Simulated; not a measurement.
**Single-point calculation of AlAsH4**

- system: AlAsH4
- method: RKS r2SCAN-D4/def2-TZVPP

The geometry comes from this level: PBE0-D4/def2-TZVP.

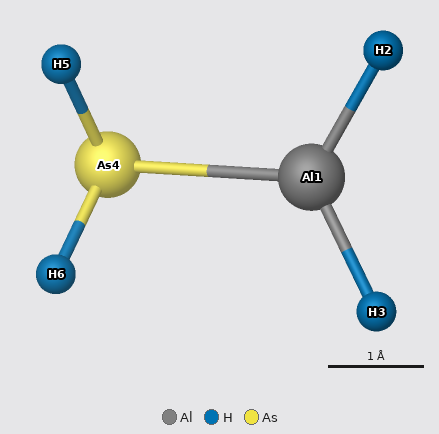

The input geometry (ball-and-stick view, seen at a tilt; atoms are numbered from 1 in the order of the input). Sticks mark near contacts.

The input:
```yaml
crystal:
  periodic: [false, false, false]
  atoms:
    - {symbol: Al, position_ang: [-0.605402, -1.400283, 0.034013]}
    - {symbol: H, position_ang: [-1.067600, -0.877481, -1.390893]}
    - {symbol: H, position_ang: [0.538281, -2.492809, 0.159186]}
    - {symbol: As, position_ang: [-1.768031, -0.644163, 2.026434]}
    - {symbol: H, position_ang: [-1.745753, 0.796381, 1.535427]}
    - {symbol: H, position_ang: [-0.454417, -0.504223, 2.782471]}
basis:
  gaussian: {orbitals: def2-TZVPP}
hamiltonian: {xc: r2scan, dispersion: d4}
```

Command:
```bash
dft run in.yaml --threads 4 --pin off --events-out ev --progress --plain --max-ram 9574MiB
```

Log:
```
Functional definition: r2SCAN
  name "r2SCAN"
  cite "Furness, Kaplan, Ning, Perdew & Sun, J. Phys. Chem. Lett. 11, 8208 (2020) doi:10.1021/acs.jpclett.0c02405"
  cite "Furness, Kaplan, Ning, Perdew & Sun, J. Phys. Chem. Lett. 11, 9248 (2020) doi:10.1021/acs.jpclett.0c03077"
  parent r2scan
  parameter k0 = 0.174
  parameter k1 = 0.065
  parameter a1 = 4.9479
  exchange = r2scan_x(k0 = k0, k1 = k1, a1 = a1)
  correlation = r2scan_c
878 factors; their error is unknown
mean field evaluation 1: about -67501.4707 eV, gradient 1.7e1 eV
mean field evaluation 2: about -67502.1095 eV, gradient 8.8e0 eV
mean field evaluation 4: about -67502.3502 eV, gradient 5.4e-1 eV
mean field evaluation 8: about -67502.3433 eV, gradient 1.8e-1 eV
mean field -67502.34332812 eV, -2480.6653625767 hartree, gradient 6.0e-5 eV, S^2 0.000000; 0 other end points of the search recorded, 0 dependent functions left out
reference -67502.34334041 eV, -2480.6653630283 hartree; 25, 25 occupied and 121, 121 virtual orbitals, 878 factors
Total energy: -67502.36458460 eV, -2480.6661437380 hartree
```

Results in brief:

```csv
quantity,value
outcome,converged
total energy,−67502.3646 eV
mean-field energy,−67502.3433 eV
dispersion energy,−0.0212 eV
SCF solution under orbital rotations,stable
hardware,"4 threads of Intel Xeon @ 2.50GHz, 180 GiB of memory available, shared host"
wall time,2.6 s (CPU time 7.3 s)
peak memory,0.56 GiB
```
